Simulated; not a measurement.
# Structure of CsLiMoO₄

CsLiMoO₄ (space group F4̄3m, No. 216); a = 8.403 Å. The picture shows the structure after relaxing cell and atoms with PBEsol.

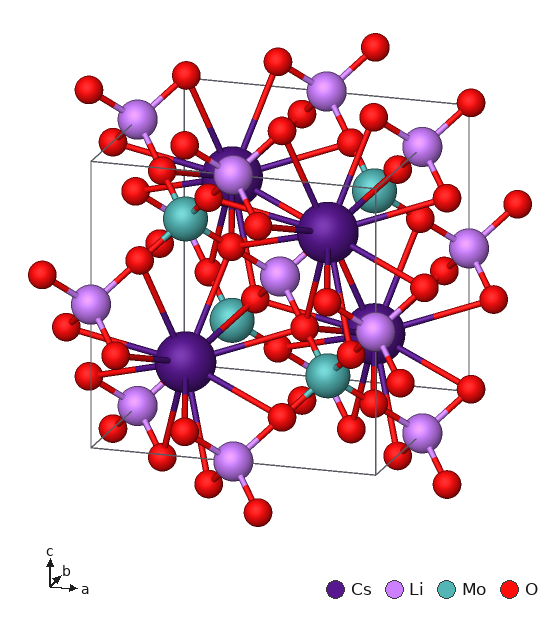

Thin lines mark the conventional cell. Atoms beyond the cell are drawn where they complete the neighbours of those inside.

## Read from the plot

1. How many O atoms surround each Cs, and how far away?
2. By how many O atoms is Li surrounded, and in which shape?
3. By how many O atoms is Mo surrounded, and in which shape?
4. And seen from O: to which atoms is it bound?

## Answers

1. Twelve O, 3.49 Å away.
2. Four O, at the corners of a regular tetrahedron, 1.87 Å away.
3. Four O, at the corners of a regular tetrahedron, 1.76 Å away.
4. To three Cs, one Li and one Mo.

The structure is taken as given: this run doesn't tell whether it is the form that the compound takes at room conditions.

Cost of the run (cell relaxation, PBEsol, CsLiMoO4, 7 atoms, k-mesh 4×4×4, cutoff 420 eV): 20 s of wall time on 4 threads of Intel Xeon at 2.50GHz (Skylake/Cascade Lake), shared host.
